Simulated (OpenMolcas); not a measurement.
# Br⁵⁺: CASSCF and CASPT2 terms and fine-structure levels

Aim: the low terms and levels of Br⁵⁺, with their order and spacing, then second-order correlation under several settings.

Method: state-averaged CASSCF and CASPT2, spin-orbit coupling by RASSI with atomic mean-field integrals. Code: OpenMolcas 26.06.

2 further runs of the same task are left out: 2 that didn't finish.

## Step 1: The atom as given

```
Species                           : Br⁵⁺ (bromine, Z = 35, 30 electrons)
Basis                             : ANO-RCC-VDZP [5s4p2d], 27 functions
Scalar Hamiltonian                : DKH3, point nucleus
Inactive shells                   : 1s 2s 2p 3s 3p 3d
Active space                      : 2 electrons in 8 orbitals (4s 4p 5s 5p)
Some configurations of this space : 4p2, 4s 4p, 4s2
Orbitals                          : optimised for each spin and parity, averaged over the low roots
```

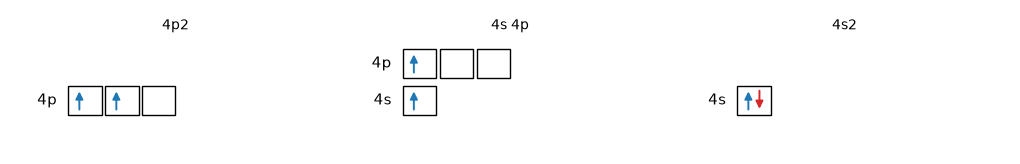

Occupation of the outer shells (arrows by Hund's rule).

Each step is its own input file, run in one work folder so that later steps find the files of earlier ones. Labels, J, g values, rates, χT and fits are worked out afterwards by a script from the matrices that RASSI stores.

## Step 2: GATEWAY and SEWARD: basis and integrals

The input, a.inp:

```
&GATEWAY
Coord
1

Br 0.0 0.0 0.0
Basis=ANO-RCC-VDZP
Group=XYZ
NoMove
AngMom=0.0 0.0 0.0
AMFI
&SEWARD
Relativistic=R03O02
```

Launch:

```bash
> OMP_NUM_THREADS=1 MOLCAS_MEM=2252 MOLCAS_PROJECT=a pymolcas a.inp > a.log
```

Output:

```text
Basis set label: BR.ANO-RCC...5S4P2D.

      Electronic valence basis set:
      ------------------
      Associated Effective Charge  35.000000 au
      Associated Actual Charge     35.000000 au
      Nuclear Model: Point charge

      Shell  nPrim  nBasis  Cartesian Spherical Contaminant
         s      20       5        X
         p      17       4        X
         d      11       2                 X
Relativistic=R03O02
                  Relativistic Douglas-Kroll-Hess integrals:
                    - DKH order of Hamiltonian: 3
                    - DKH order of Properties : 2
```

## Step 3: A small preliminary run for start orbitals

The input, a.inp:

```
&RASSCF
FileOrb=start.orb
Symmetry=1
Spin=3
nActEl=2 0 0
Inactive=8 6
Ras2=1 3
CIRoot=3 3 1
SDav=3
CIMx=300
Iter=120 100
PrWF=0.3
OrbListing=Nothing
MaxOrb=0
Atom
>>> COPY $Project.JobIph JOBPRE
```

Launch:

```bash
> OMP_NUM_THREADS=1 MOLCAS_MEM=2252 MOLCAS_PROJECT=a pymolcas a.inp > a.log
```

Its output is not shown; its orbitals start the next step.

## Step 4: An attempt that fails

The input, a.inp:

```
&RASSCF
FileOrb=start.orb
Symmetry=1
Spin=4
nActEl=2 0 0
Inactive=8 6
Ras2=2 6
CIRoot=15 15 1
SDav=16
CIMx=300
Iter=59 100
PrWF=0.3
OrbListing=Nothing
MaxOrb=0
Atom
CIOnly
>>> COPY $Project.JobIph JOB001
```

The end of its output:

```text
--- RASSCF ---

 Nr of active orbitals     NAC=   8
 Spin degeneracy         ISPIN=   4
 There can be no such wave function.
 ************************************************
--- Stop Module: rasscf at  /rc=_RC_INPUT_ERROR_ ---
.####################.
.# User input error #.
.####################.
```

Diagnosis: The spin multiplicity does not fit the number of active electrons: an even count needs an odd multiplicity and the reverse. The mended input follows.

## Step 5: CASSCF: triplets of even parity, 3 roots

The input, a.inp:

```
&RASSCF
FileOrb=start.orb
Symmetry=1
Spin=3
nActEl=2 0 0
Inactive=8 6
Ras2=2 6
CIRoot=3 3 1
SDav=16
CIMx=300
Iter=120 100
PrWF=0.3
OrbListing=Nothing
MaxOrb=0
Atom
>>> COPY $Project.JobIph JOB001
```

Launch:

```bash
> OMP_NUM_THREADS=1 MOLCAS_MEM=2252 MOLCAS_PROJECT=a pymolcas a.inp > a.log
```

Output, shortened:

```text
[...]
      Number of active orbitals                  8
[...]
      Spin quantum number                      1.0
[...]
      Active orbitals                            2   6
[...]
      Number of CSFs                            16
      Number of root(s) required                 3
[...]
 ###    WARNING: Problems in orbital optimization.                           ###
 ###                                                                         ###
 ###                                                                         ###
[...]
      Convergence after  4 iterations
[...]
      Natural orbitals and occupation numbers for root  1
      sym 1:   0.000000   0.000000
      sym 2:   0.999987  -0.000000   0.999987   0.000013   0.000000   0.000013
      Natural orbitals and occupation numbers for root  2
      sym 1:   0.000000   0.000000
      sym 2:   0.999987   0.999987   0.000000  -0.000000   0.000013   0.000013
      Natural orbitals and occupation numbers for root  3
      sym 1:   0.000000   0.000000
      sym 2:   0.000000   0.999987   0.999987   0.000013   0.000013   0.000000
::    RASSCF root number  1 Total energy:  -2597.13415257
::    RASSCF root number  2 Total energy:  -2597.13415257
::    RASSCF root number  3 Total energy:  -2597.13415257
```

The warning on the orbital optimisation comes with active orbitals that are nearly full or empty in all roots, whose rotations are then almost redundant.

## Step 6: Reference wave functions, singlets of even parity, 1 root

The input, a.inp:

```
&RASSCF
FileOrb=start.orb
Symmetry=1
Spin=1
nActEl=2 0 0
Inactive=8 6
Ras2=2 6
CIRoot=1 1 1
SDav=24
CIMx=300
Iter=120 100
PrWF=0.3
OrbListing=Nothing
MaxOrb=0
Atom
>>> COPY $Project.JobIph JOB002
```

Launch:

```bash
> OMP_NUM_THREADS=1 MOLCAS_MEM=2252 MOLCAS_PROJECT=a pymolcas a.inp > a.log
```

Output:

```text
Wave function specifications:
      -----------------------------

      Number of closed shell electrons          28
      Number of electrons in active shells       2
      Max number of holes in RAS1 space          0
      Max nr of electrons in RAS3 space          0
      Number of inactive orbitals               14
      Number of active orbitals                  8
      Number of secondary orbitals               5
      Spin quantum number                      0.0
      State symmetry                             1
Orbital specifications:
      -----------------------

      Symmetry species                           1   2
                                                ag  au
      Frozen orbitals                            0   0
      Inactive orbitals                          8   6
      Active orbitals                            2   6
      RAS1 orbitals                              0   0
      RAS2 orbitals                              2   6
      RAS3 orbitals                              0   0
      Secondary orbitals                         5   0
      Deleted orbitals                           0   0
      Number of basis functions                 15  12
      Number of CSFs                            24
      Number of root(s) required                 1
      Iter CI   SX   CI       RASSCF       Energy    max ROT     max BLB   max BLB  Level Ln srch  Step   QN
          iter iter root      energy       change     param      element    value   shift minimum  type update
 Nr of preliminary CI iterations:   1
      Total energies have been shifted. Add                -2000.00 au
        1   1    6    1  -598.28719408    0.00E+00   4.87E-03    4   7 2 -4.10E-02*  0.00   0.00    SX    NO
        2   1    6    1  -598.28798268   -7.89E-04* -2.42E-04    3  10 1 -3.11E-03*  0.00   0.00    SX    NO
        3   1    5    1  -598.28798457   -1.89E-06*  1.98E-05    8  12 1 -1.41E-04*  0.00   0.00    SX    NO
        4   1    4    1  -598.28798459   -1.53E-08* -1.49E-06    3  10 1 -1.29E-05   0.00   0.00    SX    NO
        5   1    3    1  -598.28798459   -6.96E-11  -9.12E-08    8  12 1 -8.83E-07   0.00   0.93    QN   YES
      Convergence after  5 iterations
        6   1    3    1  -598.28798459    0.00E+00  -9.12E-08    3  10 1 -7.53E-08   0.00   0.93    QN   YES
      Natural orbitals and occupation numbers for root  1
      sym 1:   1.946968   0.000087
      sym 2:   0.017647   0.017647   0.017647   0.000001   0.000001   0.000001
::    RASSCF root number  1 Total energy:  -2598.28798459
```

## Step 7: Reference wave functions, triplets of odd parity, 3 roots

The input, a.inp:

```
&RASSCF
FileOrb=start.orb
Symmetry=2
Spin=3
nActEl=2 0 0
Inactive=8 6
Ras2=2 6
CIRoot=3 3 1
SDav=12
CIMx=300
Iter=120 100
PrWF=0.3
OrbListing=Nothing
MaxOrb=0
Atom
>>> COPY $Project.JobIph JOB003
```

Output, shortened:

```text
[...]
      Number of active orbitals                  8
[...]
      Spin quantum number                      1.0
[...]
      Active orbitals                            2   6
[...]
      Number of CSFs                            12
      Number of root(s) required                 3
[...]
      Convergence after  4 iterations
[...]
      Natural orbitals and occupation numbers for root  1
      sym 1:   0.999986   0.000014
      sym 2:   0.999986  -0.000000  -0.000000   0.000014  -0.000000  -0.000000
      Natural orbitals and occupation numbers for root  2
      sym 1:   0.999986   0.000014
      sym 2:   0.000000   0.000000   0.999986   0.000000  -0.000000   0.000014
      Natural orbitals and occupation numbers for root  3
      sym 1:   0.999986   0.000014
      sym 2:   0.000000   0.999986   0.000000   0.000000   0.000014  -0.000000
::    RASSCF root number  1 Total energy:  -2597.79429119
::    RASSCF root number  2 Total energy:  -2597.79429119
::    RASSCF root number  3 Total energy:  -2597.79429119
```

## Step 8: CASSCF: singlets of odd parity, 3 roots

a.inp: that of step 7 with these lines changed.

```diff
@@ -3,3 +3,3 @@
 Symmetry=2
-Spin=3
+Spin=1
 nActEl=2 0 0
@@ -15,2 +15,2 @@
 Atom
->>> COPY $Project.JobIph JOB003
+>>> COPY $Project.JobIph JOB004
```

Output, shortened:

```text
[...]
      Number of active orbitals                  8
[...]
      Spin quantum number                      0.0
[...]
      Active orbitals                            2   6
[...]
      Number of CSFs                            12
      Number of root(s) required                 3
[...]
      Convergence after  4 iterations
[...]
      Natural orbitals and occupation numbers for root  1
      sym 1:   0.999920   0.000080
      sym 2:   0.999920   0.000000   0.000000   0.000080  -0.000000  -0.000000
      Natural orbitals and occupation numbers for root  2
      sym 1:   0.999920   0.000080
      sym 2:   0.000000  -0.000000   0.999920  -0.000000   0.000000   0.000080
      Natural orbitals and occupation numbers for root  3
      sym 1:   0.999920   0.000080
      sym 2:   0.000000   0.999920  -0.000000  -0.000000   0.000080   0.000000
::    RASSCF root number  1 Total energy:  -2597.54536895
::    RASSCF root number  2 Total energy:  -2597.54536895
::    RASSCF root number  3 Total energy:  -2597.54536895
```

## Step 9: RASSI: spin-orbit coupling between the states

The input, a.inp:

```
&RASSI
NrOfJobIphs=3 1 3 3
1
1 2 3
1 2 3
IphNames
JOB002
JOB003
JOB004
EJob
SpinOrbit
DIPRint=1.0
SOCoupling=1000.0
Subsets=2
MEES
Property=10
'ANGMOM' 1 'ANGMOM' 2 'ANGMOM' 3 'MLTPL  1' 1 'MLTPL  1' 2 'MLTPL  1' 3
'AMFI' 1 'AMFI' 2 'AMFI' 3 'MLTPL  2' 6
SOProperty=3
'ANGMOM' 1 'ANGMOM' 2 'ANGMOM' 3
```

Output, shortened:

```text
SPIN-FREE ENERGIES:
  (Shifted by EMIN (a.u.) =      -2598.2879845888)
 SF State       Relative EMIN(au)   Rel lowest level(eV)    D:o, cm**(-1)      L_eff
     1             0.0000000000        0.0000000000              0.0000         0.0
     2             0.4936934003       13.4340818022         108353.1770         1.0
     3             0.4936934003       13.4340818022         108353.1770         1.0
     4             0.4936934003       13.4340818022         108353.1770         1.0
     5             0.7426156382       20.2076009638         162985.2934         1.0
     6             0.7426156382       20.2076009638         162985.2934         1.0
     7             0.7426156382       20.2076009638         162985.2934         1.0
     Dipole printing threshold changed to   1.00000000E+00
[...]
Eigenvalues of complex Hamiltonian:
   -----------------------------------
  (Shifted by EMIN (a.u.) =      -2598.2879845888)
 SO State       Relative EMIN(au)   Rel lowest level(eV)    D:o, cm**(-1)     J-value
     1             0.0000000000        0.0000000000              0.0000         0.0
     2             0.4777977671       13.0015395892         104864.4888         0.0
     3             0.4852734730       13.2049639100         106505.2166         0.6
     4             0.4852734730       13.2049639100         106505.2166         0.6
     5             0.4852734730       13.2049639100         106505.2166         1.0
     6             0.5016412169       13.6503529087         110097.5211         1.8
     7             0.5016412169       13.6503529087         110097.5211         2.0
     8             0.5016412169       13.6503529087         110097.5211         1.8
     9             0.5016412169       13.6503529087         110097.5211         1.0
    10             0.5016412169       13.6503529087         110097.5211         1.0
    11             0.7430877489       20.2204477495         163088.9098         0.9
[...]
```

These steps: 12 s of run time, 1 thread of Arm Neoverse V2, shared host.

Spin-free terms, from the roots grouped by L:

```csv
configuration,term,E (cm-1)
4s2,1S,0.0
4s 4p,3P*,108353
4s 4p,1P*,162985
```

Fine-structure levels, from the RASSI matrices grouped by J:

```
Configuration  Term  J  E (cm-1)      g  Leading %
          4s2    1S  0       0.0               100
        4s 4p   3P*  0    104864               100
        4s 4p   3P*  1    106505  1.500        100
        4s 4p   3P*  2    110098  1.501        100
        4s 4p   1P*  1    163089  1.001        100
```

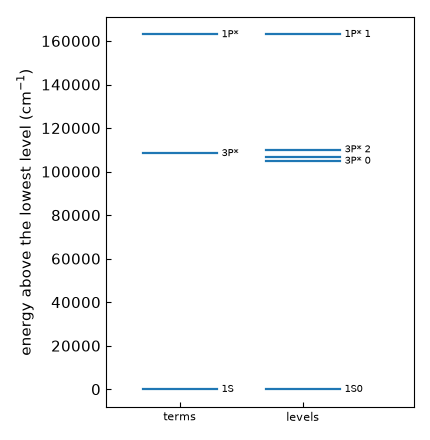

Terms (left) and the levels that spin-orbit coupling splits them into (right).

Orbitals of the lowest block:

```csv
shell,space,energy (hartree),mean occupation,⟨r²⟩ (bohr²)
1s,inactive,-500.9977,2.000,0.00245
2s,inactive,-69.8042,2.000,0.0420
2p,inactive,-61.7053,6.000,0.0334
3s,inactive,-12.8280,2.000,0.342
3p,inactive,-10.1681,6.000,0.367
3d,inactive,-5.7801,10.000,0.413
4s,RAS2,,1.947,2.55
4p,RAS2,,0.053,3.44
5s,RAS2,,0.000,10.3
5p,RAS2,,0.000,17.4
```

Transitions at CASSCF energies (vacuum wavelengths; branching counts decays inside the model space alone):

```csv
upper,lower,type,λ (nm),A (s-1),branching %
4s 4p 1P* 1,4s2 1S0,E1,61.32,1.15e+10,100.0
4s 4p 3P* 1,4s2 1S0,E1,93.89,5.90e+06,100.0
4s 4p 1P* 1,4s 4p 3P* 0,M1,171.7,6.53e+00,0.0
4s 4p 1P* 1,4s 4p 3P* 1,M1,176.7,4.49e+00,0.0
4s 4p 1P* 1,4s 4p 3P* 1,E2,176.7,1.30e+00,0.0
4s 4p 1P* 1,4s 4p 3P* 2,M1,188.7,6.15e+00,0.0
4s 4p 1P* 1,4s 4p 3P* 2,E2,188.7,3.04e-01,0.0
4s 4p 3P* 2,4s 4p 3P* 0,E2,1911,4.16e-04,0.1
4s 4p 3P* 2,4s 4p 3P* 1,M1,2784,6.27e-01,99.9
4s 4p 3P* 2,4s 4p 3P* 1,E2,2784,1.42e-04,0.0
4s 4p 3P* 1,4s 4p 3P* 0,M1,6095,7.96e-02,0.0
```

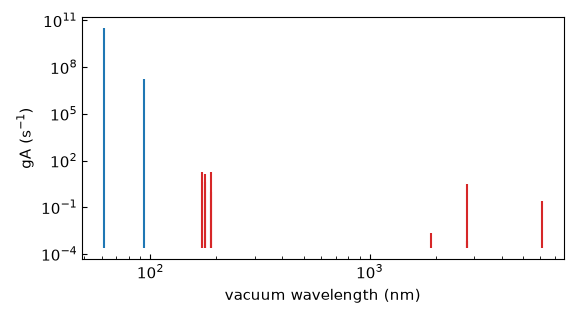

The lines as sticks of height gA, A times the degeneracy of the upper level: electric dipole blue, forbidden lines red.

(Continued in part 2 of 2.)
